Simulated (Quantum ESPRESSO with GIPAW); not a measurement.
# ²⁹Si powder pattern of Na₂Si₂O₅ at rest

Na₂Si₂O₅, orthorhombic, space group Pbcn (No. 60). GIPAW with PBEsol, as programmed for Quantum ESPRESSO, gave the shielding tensors, after the atoms had been relaxed in the given cell. A straight line, fitted to 9 measured shifts of other solids with a scatter of 1.6 ppm, turns shielding into shift; the zero is tetramethylsilane. The plot shows what the Si site would give in a powder that doesn't spin, from the shielding tensor alone; couplings to other nuclei are left out, and 2.7 ppm of broadening is added.

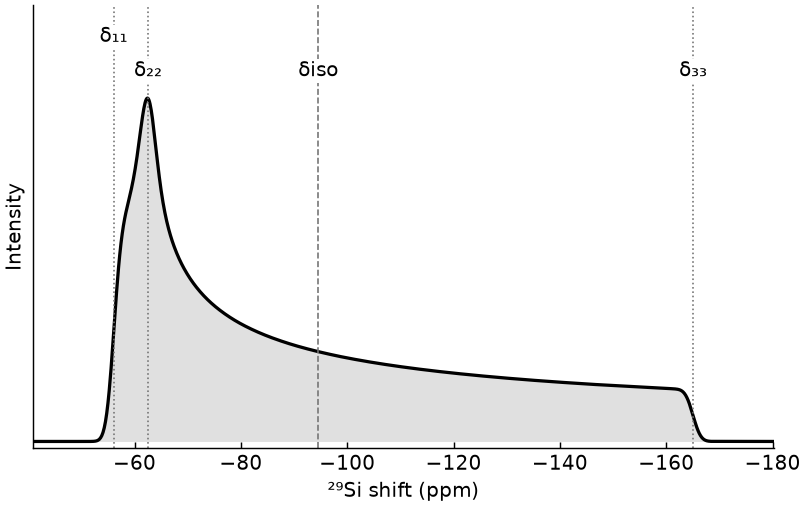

Each Si atom has four O at 1.59 to 1.65 Å, three of them bridging. The pattern's two ends give δ₁₁ = −56.1 ppm and δ₃₃ = −165.0 ppm, its peak δ₂₂ = −62.5 ppm. The span is 108.9 ppm; the mean of the three, −94.5 ppm, is where the line stands under fast magic-angle spinning.

Unless a measurement is named, the values are calculated.

Wall times in the study that this comes from, which may hold more runs than are used here (PBEsol, Na2Si2O5, 36 atoms, k-mesh 2×3×1, cutoff 75 Ry), all on 16 MPI ranks of Arm Neoverse N1, shared host:

| program | run | wall time |
| --- | --- | --- |
| Quantum ESPRESSO's pw.x | SCF | 3.7 min |
| Quantum ESPRESSO's gipaw.x | NMR shieldings | 39 min |

Each time is that of one step. Some steps read the files of earlier runs, which need not all be listed here.

[This study's Quantum ESPRESSO runs used a patched development version (8.0dev).]
